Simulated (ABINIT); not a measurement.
Two runs on SiO2 (P6_322).

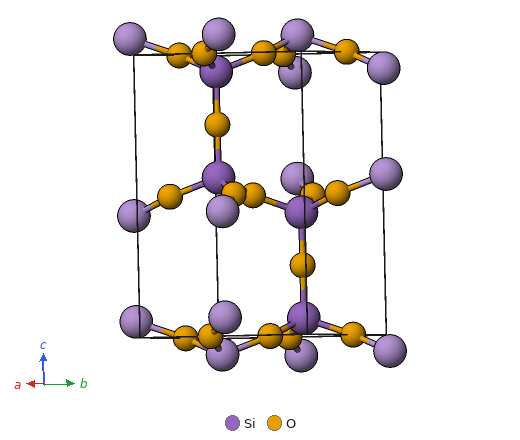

The structure (silicon purple, oxygen orange). Some periodic images of atoms are drawn too.

It takes space group P6_322 (No. 182, hexagonal). The conventional cell has a = 5.069 Å, b = 5.069 Å, c = 8.558 Å, α = 90.00°, β = 90.00°, γ = 120.00°. Nearest to Si lie 4 O at 1.60 to 1.61 Å. Nearest to O lie 2 Si at 1.61 Å. O has 2 Si at 1.60 Å nearest. Farther neighbours and most contacts between anions are not listed.

```xyz
12
Lattice="5.0691 0.0000 0.0000 -2.5345 4.3899 0.0000 0.0000 0.0000 8.5585" Properties=species:S:1:pos:R:3 pbc="T T T"
Si    2.5345    1.4633    8.0204
Si    2.5345    1.4633    4.8174
Si    0.0000    2.9266    0.5381
Si    0.0000    2.9266    3.7411
O    -1.0677    1.8493    0.0000
O     1.0677    1.8493    4.2792
O     2.9337    0.0000    4.2792
O     1.4668    2.5406    0.0000
O    -1.4668    2.5406    4.2792
O     2.5345    1.4633    6.4189
O     0.0000    2.9266    2.1396
O     2.1354    0.0000    0.0000
```

The cell and positions are those that the Materials Project relaxed with its own functionals (PBE, PBE+U or r2SCAN), kept fixed.

The first (ABINIT, G0W0 on LDA, norm-conserving files, 3×3×1 mesh, 329 bands, screening to 106.1 eV, Godby-Needs plasmon pole) moved the gap on the mesh from 5.47 eV to 8.49 eV.

Question: What gap does the second give (ABINIT, G0W0 on LDA, norm-conserving files, 3×3×1 mesh, 329 bands, screening to 106.1 eV, contour deformation)?

8.50 eV, that is +0.01 eV from the first. These two treatments agree here; that need not hold for other pole counts or grids.

A denser mesh or path gives a starting gap of 5.42 eV: the GW mesh misses a band edge, so its gaps are not the fundamental one.

The 3×3×1 mesh is coarse for this cell, which bears on the long-range parts of exchange and screening.

Wall times in the study that this comes from, which may hold more runs than are used here (ABINIT, LDA, SiO2, 12 atoms, cutoff 36 Ha), on shared hosts:

| run | k-mesh | bands | screening cutoff | frequencies | hardware | wall time |
| --- | --- | --- | --- | --- | --- | --- |
| SCF | 3×3×2 | – | – | – | 4 MPI ranks of Arm Neoverse V2 | 61 s |
| states at fixed density | 3×3×1 | 361 | – | – | 3 MPI ranks of Arm Neoverse V2 | 4.1 min |
| screening | 3×3×1 | 329 | 3.9 Ha | plasmon pole | 4 MPI ranks of Arm Neoverse V2 | 2.5 min |
| G0W0 self-energy | 3×3×1 | 329 | 3.9 Ha | plasmon pole | 4 MPI ranks of Arm Neoverse V2 | 5.1 min |
| screening | 3×3×1 | 329 | 3.9 Ha | – | 4 MPI ranks of Arm Neoverse V2 | 3.3 min |
| G0W0 self-energy | 3×3×1 | 329 | 3.9 Ha | contour deformation | 4 MPI ranks of Arm Neoverse V2 | 3.1 min |

Each time is that of one step. Some steps read the files of earlier runs, which need not all be listed here.

[Paths, hosts, dates, memory and timing lines, banners, echoed tables and standing remarks are left out of the program output.]

[Logs are printed without paths, hosts, clocks, repeated set-up lines and the standing remarks that a program may print on its own settings, such as how far it seeks lower states.]

[Runs of the session that timed out or met a known fault of the program may be left out.]

[Hosts, paths, dates, database ids (printed as entryN), source tags and the programs' standing remarks are cut or masked in the printed files.]

[G0W0 gaps are taken among the corrected bands and points alone; a level outside them can change the order at an edge.]

[Where the unnamed code stands beside ABINIT at settings called matched, ABINIT's density can come from a denser mesh and the files from another edition; pairs whose starting gaps differed by over 0.03 eV were left out, so agreement reads better than it is.]
